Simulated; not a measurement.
**Bi_B (0) in a 54-atom cell of BP (F-43m)**

Aim: the structure, spin and electronic states of Bi_B in BP (F-43m) with charge 0. The model is a cell of 54 host atoms with 1 B taken out and 1 Bi put in.

Program: an electronic-structure code. Level of theory: plane-wave PAW DFT, r2SCAN; relaxation and single points of a defect supercell. Results are calculated unless marked as measured.

## 1. Set-up

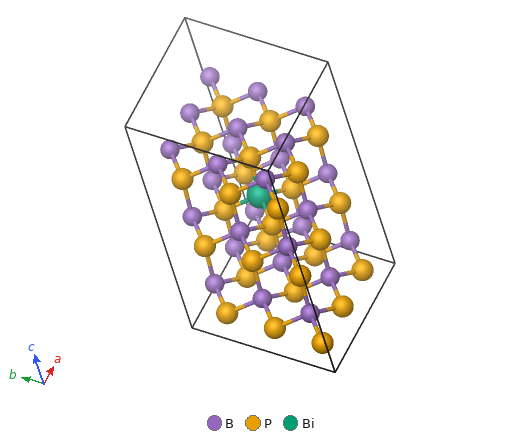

Start, viewed from a free direction; boron purple, phosphorus orange, bismuth teal.

The cell holds 54 atoms: 26 B, 27 P and 1 Bi. Cell: a = 9.623 Å, b = 9.623 Å, c = 9.623 Å, α = 60.0°, β = 60.0°, γ = 60.0°. It derives from BP (space group F-43m). Nearest the centre at fractional (0.667, 0.333, 0.667): Bi47 at 0.00 Å, P22 at 1.96 Å, P40 at 1.96 Å, P24 at 1.96 Å, P28 at 1.96 Å, B41 at 3.21 Å, B35 at 3.21 Å, B29 at 3.21 Å.

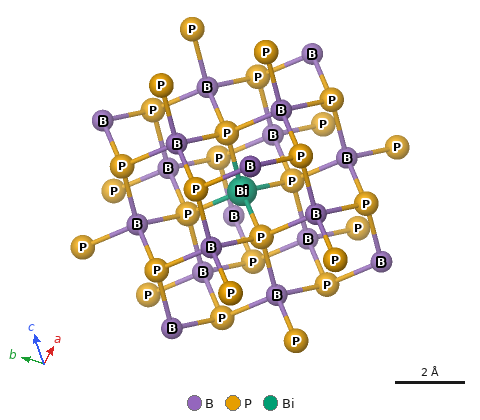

The atoms within 5 Å of the centre.

Coordinates:

```xyz
54
Lattice="0.0000 6.8046 6.8046 6.8046 0.0000 6.8046 6.8046 6.8046 0.0000" Properties=species:S:1:pos:R:3 pbc="T T T"
B     0.0000    0.0000    0.0000
P     3.4023    3.4023    3.4023
B     2.2682    2.2682    0.0000
P     5.6705    5.6705    3.4023
B     4.5364    4.5364    0.0000
P     7.9386    7.9386    3.4023
B     2.2682    0.0000    2.2682
P     5.6705    3.4023    5.6705
B     4.5364    2.2682    2.2682
P     7.9386    5.6705    5.6705
B     6.8046    4.5364    2.2682
P    10.2068    7.9386    5.6705
B     4.5364    0.0000    4.5364
P     7.9386    3.4023    7.9386
B     6.8046    2.2682    4.5364
P    10.2068    5.6705    7.9386
B     9.0727    4.5364    4.5364
P    12.4750    7.9386    7.9386
B     0.0000    2.2682    2.2682
P     3.4023    5.6705    5.6705
B     2.2682    4.5364    2.2682
P     5.6705    7.9386    5.6705
B     4.5364    6.8046    2.2682
P     7.9386   10.2068    5.6705
B     2.2682    2.2682    4.5364
P     5.6705    5.6705    7.9386
B     4.5364    4.5364    4.5364
P     7.9386    7.9386    7.9386
B     6.8046    6.8046    4.5364
P    10.2068   10.2068    7.9386
B     4.5364    2.2682    6.8046
P     7.9386    5.6705   10.2068
B     6.8046    4.5364    6.8046
P    10.2068    7.9386   10.2068
B     9.0727    6.8046    6.8046
P    12.4750   10.2068   10.2068
B     0.0000    4.5364    4.5364
P     3.4023    7.9386    7.9386
B     2.2682    6.8046    4.5364
P     5.6705   10.2068    7.9386
B     4.5364    9.0727    4.5364
P     7.9386   12.4750    7.9386
B     2.2682    4.5364    6.8046
P     5.6705    7.9386   10.2068
B     4.5364    6.8046    6.8046
P     7.9386   10.2068   10.2068
Bi    6.8046    9.0727    6.8046
P    10.2068   12.4750   10.2068
B     4.5364    4.5364    9.0727
P     7.9386    7.9386   12.4750
B     6.8046    6.8046    9.0727
P    10.2068   10.2068   12.4750
B     9.0727    9.0727    9.0727
P    12.4750   12.4750   12.4750
```

Screening for the image-charge correction: ε∞ = 9.31, ε0 = 9.42, computed on the host (DFPT, PBEsol, on the r2SCAN cell), and a cell off the functional's own equilibrium shifts the ionic part.

The cell's shortest repeat is 9.6 Å.

## 2. Geometry, r2SCAN

Each atom starts 0.05 Å or so off its site in a random direction: a symmetric start keeps its symmetry, and would miss off-centre moves and Jahn–Teller distortions. Forces are taken on a 2×2×2 shifted mesh.

q0.relax/input.yaml

```yaml
crystal:
  lattice:
    - [0.0, 2.26818541, 2.26818541]
    - [2.26818541, 0.0, 2.26818541]
    - [2.26818541, 2.26818541, 0.0]
  atoms:
    - { symbol: B, position: [0.0, 0.0, 0.0] }
    - { symbol: P, position: [0.75, 0.75, 0.75] }
  supercell: [3, 3, 3]
  defects: [{ substitution: { at: 46, symbol: Bi } }]
basis:
  ecutwfc: 500
  xc_grid: 2
hamiltonian:
  xc: r2scan
  pseudopotentials: { kind: paw, paw: { folder: soft_1 } }
kpoints:
  mp_grid: { grid: [2, 2, 2], shift: [0.5, 0.5, 0.5] }
scf:
  occupations: { method: fixed }
  max_iter: 60
output:
  forces: true
  charged_corrections: { epsilon: 9.31, static_epsilon: 9.42 }
relax:
  f_tol: 0.02
  max_steps: 80
  random_displacement: { amplitude: 0.05, seed: 6113 }
checkpoint:
  write: "../q0.relax.run"
  compress: false
  write_wavefunctions: true
  write_every: 100000
```

The run is started by

```console
> dft run input.yaml --threads 4 --pin off --max-ram 7536MiB --backend cpu --events-out ev --progress --plain --runs-dir out
```

Numbers of over 12 decimals in the logs are rounded to 6 here.

What it wrote:

```text
[... repeated set-up lines and file paths are left out, and long positions are rounded to six places ...]
Engine: dft, aarch64-unknown-linux-gnu
Pseudopotentials: kind: paw
Pseudopotential: B, paw, valence charge 3, recommended cutoff 500 eV (meta_gga), soft_1/B.paw
Pseudopotential: P, paw, valence charge 5, recommended cutoff 500 eV (meta_gga), soft_1/P.paw
Pseudopotential: Bi, paw, valence charge 15, recommended cutoff 500 eV (meta_gga), soft_1/Bi.paw
Functional definition: r2SCAN
  parameter k0 = 0.174
  parameter k1 = 0.065
  parameter a1 = 4.9479
  exchange = r2scan_x(k0 = k0, k1 = k1, a1 = a1)
  correlation = r2scan_c
Crystal: 54 atoms, lattice volume = 630.129 Å³
Basis set: ecut = 500 eV, 16049 PW (Γ), exchange–correlation on 144×144×144 points (8 copies of the dense FFT grid, shifted against one another)
Bands: 168, of which v1, the nominal top of the filled ones, is band 114 counted from 1 (113 counted from 0)
Symmetry: 1 space group operations
k-points: 4 of 8 (time reversal used)
Non-local potential: B, projectors of the file, l = 0: 2, l = 1: 2, l = 2: 1
Non-local potential: P, projectors of the file, l = 0: 2, l = 1: 2, l = 2: 1
Non-local potential: Bi, projectors of the file, l = 0: 2, l = 1: 2, l = 2: 2, l = 3: 1
PAW form: soft (Blöchl's): semilocal exchange-correlation on the pseudo side does not see the compensation charge
PAW frozen core: B, regenerated for the run's functional (the file was generated under x = pbe(κ = 0.804, μ = 0.219515), c = pbe(β = 0.066725))
PAW frozen core: P, regenerated for the run's functional (the file was generated under x = pbe(κ = 0.804, μ = 0.219515), c = pbe(β = 0.066725))
PAW frozen core: Bi, regenerated for the run's functional (the file was generated under x = pbe(κ = 0.804, μ = 0.219515), c = pbe(β = 0.066725))
PAW one-centre angular grid: B, 302 points (default); XC on 223 of its mesh's 2233 points in the sphere
PAW one-centre angular grid: P, 302 points (default); XC on 160 Gauss nodes
PAW one-centre angular grid: Bi, 590 points (default); XC on 160 Gauss nodes
Initial density: superposition of atomic densities (chi_scale 0.1, normalization cell, long waves kept (reshape's long-wave potential 0.03 eV rms))
Initial wavefunctions: pseudopotential atomic-orbital guess
Functional: x = r2scan, c = r2scan; τ floored in thin density (d = 2e-4 eV/Å³)
SCF iter   1: F=—  HF=-36992.198116 eV  |F-HF|=—  |Δ(HF+E_count)|=         —  Δρ=8.52e-2  dr2=5.19e1  dr2_τ=5.73e0  ethr=3.10e-3  ⟨swp⟩=8.0  Hψ=2750  notcnv=0  defer=197
preconditioner: auto → Resta (q_TF=auto, 2.303 Å⁻¹)  ε∞=4.4  [insulator: Δε(μ)=0.040 eV  Ē_g=11.789 eV  n_scr=136 (ndim 8)  ℏωp=21.8 eV  f_vac=0.000  ε∞_Penn≈4.4]
SCF iter   2: F=—  HF=-36982.922905 eV  |F-HF|=—  |Δ(HF+E_count)|=    9.28e0  Δρ=4.26e-2  dr2=1.09e1  dr2_τ=2.58e-1  ethr=3.10e-3  ⟨swp⟩=4.5  Hψ=1233  notcnv=0  defer=202
SCF iter   3: F=—  HF=-36981.815814 eV  |F-HF|=—  |Δ(HF+E_count)|=    1.11e0  Δρ=8.96e-3  dr2=5.52e-1  dr2_τ=2.24e-2  ethr=3.10e-3  ⟨swp⟩=4.0  Hψ=1234  notcnv=0  defer=199
SCF iter   4: F=—  HF=-36981.839268 eV  |F-HF|=—  |Δ(HF+E_count)|=   2.35e-2  Δρ=1.75e-3  dr2=1.82e-2  dr2_τ=9.77e-4  ethr=2.42e-4  ⟨swp⟩=3.8  Hψ=963  notcnv=0  defer=208
SCF iter   5: F=—  HF=-36981.841880 eV  |F-HF|=—  |Δ(HF+E_count)|=   2.61e-3  Δρ=4.22e-4  dr2=3.11e-3  dr2_τ=9.49e-5  ethr=7.97e-6  ⟨swp⟩=6.0  Hψ=1621  notcnv=0  defer=208
SCF iter   6: F=—  HF=-36981.841300 eV  |F-HF|=—  |Δ(HF+E_count)|=   5.80e-4  Δρ=1.27e-4  dr2=1.37e-4  dr2_τ=6.51e-6  ethr=1.36e-6  ⟨swp⟩=3.5  Hψ=944  notcnv=0  defer=208
SCF iter   7: F=-36981.841276 eV  HF=-36981.841278 eV  |F-HF|=2.30e-6  |Δ(HF+E_count)|=   2.17e-5  Δρ=3.00e-5  dr2=5.64e-6  dr2_τ=2.64e-7  ethr=4.39e-9  ⟨swp⟩=6.5  Hψ=3324  notcnv=0
SCF 1 converged in 7 iterations: F = -36981.841276 eV  dr2 = 5.64e-6
  greatest PAW one-centre occupation: 0.986 electrons in one spin orbital (limit 2), on the Bi atom at site 46 (counted from 0), in its partial waves of l = 2
relax step   1: F+E_penalty+E_count = -36981.84127590 eV  Δ(F+E_penalty+E_count) = +0.000e0 eV  max|allowed force component| = 1.536e1 eV/Å  Δτ_max = 0.0000 Å  (7 SCF iters, dr2 threshold 1.00e-5 eV, accepted)
[... the SCF cycles and remarks between the steps are left out from here to the last step ...]
relax step   2: F+E_penalty+E_count = -36992.89115555 eV  Δ(F+E_penalty+E_count) = -1.105e1 eV  max|allowed force component| = 6.472e0 eV/Å  Δτ_max = 0.1950 Å  (5 SCF iters, dr2 threshold 1.00e-4 eV, accepted)
relax step   3: F+E_penalty+E_count = -36998.05841085 eV  Δ(F+E_penalty+E_count) = -5.167e0 eV  max|allowed force component| = 2.091e0 eV/Å  Δτ_max = 0.2000 Å  (5 SCF iters, dr2 threshold 1.00e-4 eV, accepted)
relax step   4: F+E_penalty+E_count = -36998.86504533 eV  Δ(F+E_penalty+E_count) = -8.066e-1 eV  max|allowed force component| = 3.425e-1 eV/Å  Δτ_max = 0.1658 Å  (5 SCF iters, dr2 threshold 1.00e-4 eV, accepted)
relax step   5: F+E_penalty+E_count = -36998.88909325 eV  Δ(F+E_penalty+E_count) = -2.405e-2 eV  max|allowed force component| = 6.153e-2 eV/Å  Δτ_max = 0.0257 Å  (4 SCF iters, dr2 threshold 7.33e-6 eV, accepted)
SCF iter   1: F=—  HF=-36998.890652 eV  |F-HF|=—  |Δ(HF+E_count)|=         —  Δρ=2.88e-4  dr2=5.20e-4  dr2_τ=3.25e-4  ethr=3.14e-6  ⟨swp⟩=5.8  Hψ=1359  notcnv=0  defer=208
SCF iter   2: F=—  HF=-36998.890844 eV  |F-HF|=—  |Δ(HF+E_count)|=   1.93e-4  Δρ=1.58e-4  dr2=1.32e-4  dr2_τ=1.02e-6  ethr=2.28e-7  ⟨swp⟩=2.5  Hψ=1039  notcnv=0  defer=208
SCF iter   3: F=—  HF=-36998.890827 eV  |F-HF|=—  |Δ(HF+E_count)|=   1.80e-5  Δρ=2.18e-5  dr2=3.09e-6  dr2_τ=1.57e-7  ethr=5.80e-8  ⟨swp⟩=2.0  Hψ=813  notcnv=0  defer=207
SCF iter   4: F=—  HF=-36998.890620 eV  |F-HF|=—  |Δ(HF+E_count)|=   2.07e-4  Δρ=6.34e-6  dr2=2.45e-7  dr2_τ=1.04e-8  ethr=1.36e-9  ⟨swp⟩=2.8  Hψ=947  notcnv=0  defer=207
SCF iter   5: F=-36998.890620 eV  HF=-36998.890620 eV  |F-HF|=4.07e-9  |Δ(HF+E_count)|=   8.08e-8  Δρ=1.62e-6  dr2=2.50e-8  dr2_τ=9.62e-10  ethr=4.39e-11  ⟨swp⟩=5.0  Hψ=2045  notcnv=0
SCF 6 converged in 5 iterations: F = -36998.890620 eV  dr2 = 2.50e-8
relax step   6: F+E_penalty+E_count = -36998.89062003 eV  Δ(F+E_penalty+E_count) = -1.527e-3 eV  max|allowed force component| = 1.867e-2 eV/Å  Δτ_max = 0.0055 Å  (5 SCF iters, accepted)
NSCF: frozen V_eff on 4 k-points
the band table was solved once a step of the walk had ended and its energy, with any forces and stress, was formed, with the checks that follow a solve (4005 applications of the Hamiltonian). They found nothing against the state; [...]
iter 1 solved again at ethr=1.10e-11 eV; its pass at ethr=3.10e-3 eV (dr2=2.50e-8 eV) is discarded
SCF iter   1: F=—  HF=-36998.890620 eV  |F-HF|=—  |Δ(HF+E_count)|=         —  Δρ=1.62e-6  dr2=2.50e-8  dr2_τ=9.63e-10  ethr=1.10e-11  ⟨swp⟩=1.0  Hψ=1880  notcnv=0
SCF iter   2: F=-36998.890620 eV  HF=-36998.890620 eV  |F-HF|=2.45e-9  |Δ(HF+E_count)|=   2.33e-9  Δρ=9.80e-7  dr2=6.14e-9  dr2_τ=1.20e-10  ethr=1.10e-11  ⟨swp⟩=4.0  Hψ=1393  notcnv=0
SCF 7 converged in 2 iterations: F = -36998.890620 eV  dr2 = 6.14e-9
NSCF: frozen V_eff on 4 k-points
the band table was solved once a step of the walk had ended and its energy, with any forces and stress, was formed, with the checks that follow a solve (2520 applications of the Hamiltonian). They found nothing against the state; [...]
SCF converged after 2 iterations
Free energy (F): -36998.890620 eV
Harris-Foulkes:  -36998.890620 eV  (|F-HF|=2.45e-9)
Internal energy: -36998.890620 eV  (E = F + TS)
E sigma→0 (E₀):  -36998.890620 eV
Fermi energy:    10.907002 eV
--- Per-component energies (eV) ---
  E_band       = 497.312088
  E_kinetic    = 3506.195409
  E_local      = -3111.383637  (includes V_loc(G=0)·N_el)
  E_nonlocal   = 1454.910822
  E_hartree    = 1074.953602
  E_xc         = -2863.255614
  E_vxc        = -3062.731156  (∫ρ·V_xc dr)
  E_paw        = -28043.920494  (= ΣΔE_a)
  E_vpaw       = -581.417266  (= ΣTr[D̂ρ^β])
  E_aug_tail   = 0.000143  (compensation charges beyond the density's cutoff)
  E_vtau       = 141.830446  (kinetic-family band-sum trace: ∫τ·v_τ [+ j·A + Jᵃ·Aᵃ] dr)
  E_ewald      = -9014.333973
  E_core_change = -2.056877  (= ΣΔE_core)
  E_smearing   = -0.000000  (= −TS)
  E_closure    = 0.000000  (closes the sum)
  Σ components = -36998.890620   (vs F -36998.890620, Δ=0.00e0)
--- Forces (eV/Å), atoms counted from 1 ---
  atom   1  B     -0.00038596    -0.00103198    -0.00066396
  atom   2  P      0.00357570    -0.00601834    -0.00208026
  [... 19 atoms left out ...]
  atom  22  P      0.00112630    -0.00084248    -0.00230038
  [... 1 atom left out ...]
  atom  24  P      0.00216957    -0.00388948    -0.00080165
  atom  25  B     -0.00400214    -0.00327833     0.00171347
  [... 2 atoms left out ...]
  atom  28  P      0.00870443    -0.00216448    -0.00031598
  atom  29  B     -0.00593123     0.00223893     0.00205805
  [... 5 atoms left out ...]
  atom  35  B     -0.00577392     0.00034204    -0.00151073
  [... 4 atoms left out ...]
  atom  40  P     -0.01691933     0.01639312     0.01670890
  atom  41  B     -0.00146733    -0.00443512    -0.00175991
  [... 3 atoms left out ...]
  atom  45  B     -0.00120392    -0.00025273    -0.00340628
  [... 1 atom left out ...]
  atom  47  Bi     0.00470268     0.00115913     0.00409291
  [... 7 atoms left out ...]
  max |Σ_I F_I| component: 3.29e-3 eV/Å
--- Band table (eV) ---
  k-point 0: bands = ["-13.8452", "-13.8386", "-13.8365", "-13.7067", [... 160 left out ...] "16.1694", "16.2405", "16.2411", "17.1747"]
  k-point 1: bands = ["-13.8452", "-13.8386", "-13.8365", "-13.7067", [... 160 left out ...] "16.1335", "16.2632", "16.2759", "16.3413"]
  [... further k-points left out ...]
--- Relaxed structure (6 steps of the walk, 6 accepted, 0 SCFs on fresh bases) ---
  F+E_penalty+E_count = -36998.89062003 eV   max|allowed force component| = 1.867e-2 eV/Å
  atoms:
    - { symbol: B, position: [0.000212, -0.000941, -0.000112] }
    - { symbol: P, position: [0.249050, 0.250502, 0.248973] }
    [... 19 atoms left out ...]
    - { symbol: P, position: [0.566013, 0.232152, 0.565629] }
    [... 1 atom left out ...]
    - { symbol: P, position: [0.562284, 0.228311, 0.977753] }
    - { symbol: B, position: [0.326152, 0.333783, 0.005028] }
    [... 2 atoms left out ...]
    - { symbol: P, position: [0.562542, 0.643500, 0.562048] }
    - { symbol: B, position: [0.327288, 0.333702, 0.667195] }
    [... 5 atoms left out ...]
    - { symbol: B, position: [0.326228, 0.671492, 0.667267] }
    [... 4 atoms left out ...]
    - { symbol: P, position: [0.975565, 0.229234, 0.562699] }
    - { symbol: B, position: [0.667585, -0.006460, 0.667223] }
    [... 3 atoms left out ...]
    - { symbol: B, position: [0.667581, 0.333735, 0.327055] }
    [... 1 atom left out ...]
    - { symbol: Bi, position: [0.667594, 0.335310, 0.669488] }
    [... 7 atoms left out ...]
```

It took 2.3 min on 4 threads of Arm Neoverse V2, shared host; peak memory 3 GiB; 8.9 min of CPU time.

Step by step:

| step | energy less that of the first step (eV) | largest force component (eV/Å) |
| --- | --- | --- |
| 1 | 0.0000 | 15.3635 |
| 2 | -11.0499 | 6.4723 |
| 3 | -16.2171 | 2.0910 |
| 4 | -17.0238 | 0.3425 |
| 5 | -17.0478 | 0.0615 |
| 6 | -17.0493 | 0.0187 |

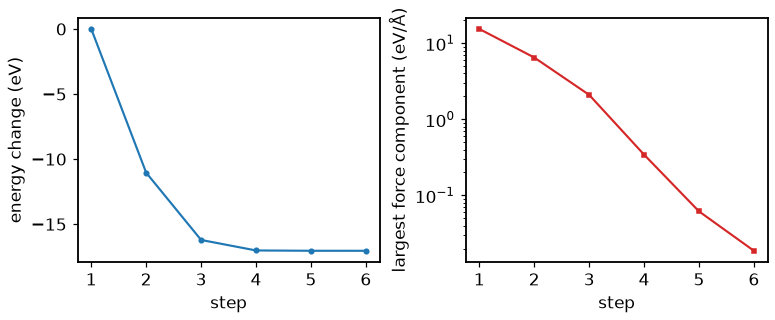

Energy and largest force along the relaxation.

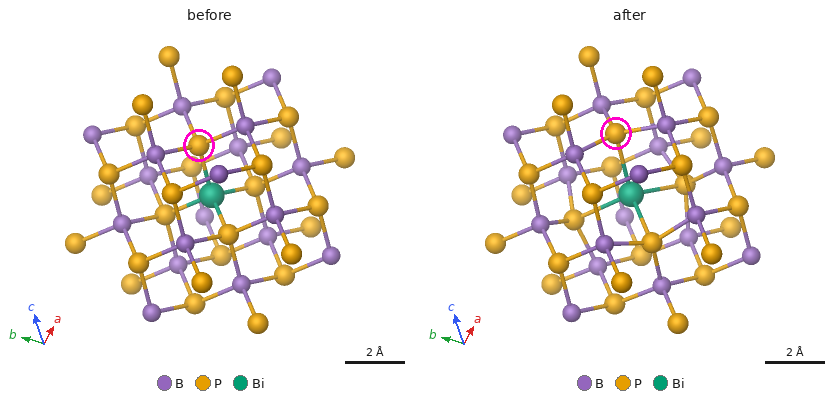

Before and after: the atoms that start within 5 Å of the centre. P24, which moves most, is ringed if it is among them.

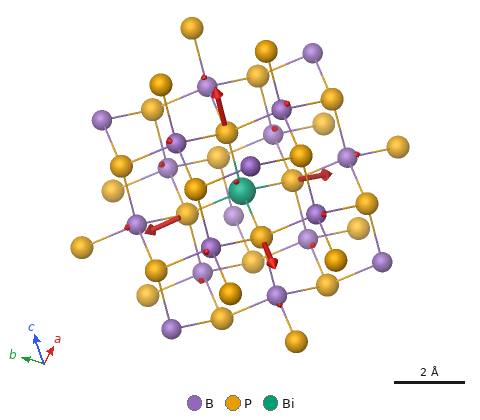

Displacements in the relaxation from the typed sites near the centre, exaggerated, the mean shift taken out; the longest in the cell stands for 0.48 Å.

The atoms that moved most (Å, from the sites as typed, ahead of the random displacement, the mean shift of all atoms taken out):

| atom | dx | dy | dz | length |
| --- | --- | --- | --- | --- |
| P24 | 0.273 | 0.274 | -0.288 | 0.482 |
| P28 | 0.269 | -0.285 | 0.271 | 0.476 |
| P40 | -0.277 | 0.262 | 0.263 | 0.463 |
| P22 | -0.237 | -0.237 | -0.236 | 0.410 |
| B25 | 0.042 | -0.013 | -0.043 | 0.061 |
| B37 | -0.015 | 0.042 | -0.042 | 0.061 |
| B35 | 0.042 | -0.043 | -0.012 | 0.061 |
| B51 | -0.014 | -0.042 | 0.041 | 0.060 |

The largest force component ends at 0.0187 eV/Å, within the tolerance of 0.02 eV/Å. The energy fell by 17.05 eV, counted from the randomly displaced start.

Neighbours of Bi47 at the end:

| atom | distance (Å) |
| --- | --- |
| P40 | 2.421 |
| P28 | 2.422 |
| P24 | 2.423 |
| P22 | 2.425 |
| B43 | 3.221 |
| B53 | 3.223 |
| B11 | 3.229 |
| B25 | 3.258 |
| B35 | 3.261 |
| B37 | 3.264 |
| B51 | 3.270 |
| B5 | 3.273 |
| B9 | 3.276 |
| B29 | 3.294 |
| B41 | 3.300 |
| B45 | 3.303 |

(Part 1 of 2 ends here.)

[Logs are printed without paths, hosts, clocks, repeated set-up lines and the standing remarks that a program may print on its own settings, such as how far it seeks lower states.]

[Hosts, paths, dates, database ids (printed as entryN), source tags and the programs' standing remarks are cut or masked in the printed files.]

[A defect's name tells the site on which it was built; relaxed atoms can leave that site.]

[For some hosts the program warned that the k-mesh of the response run may be too coarse for force constants and the static dielectric constant; such warnings are not shown here.]
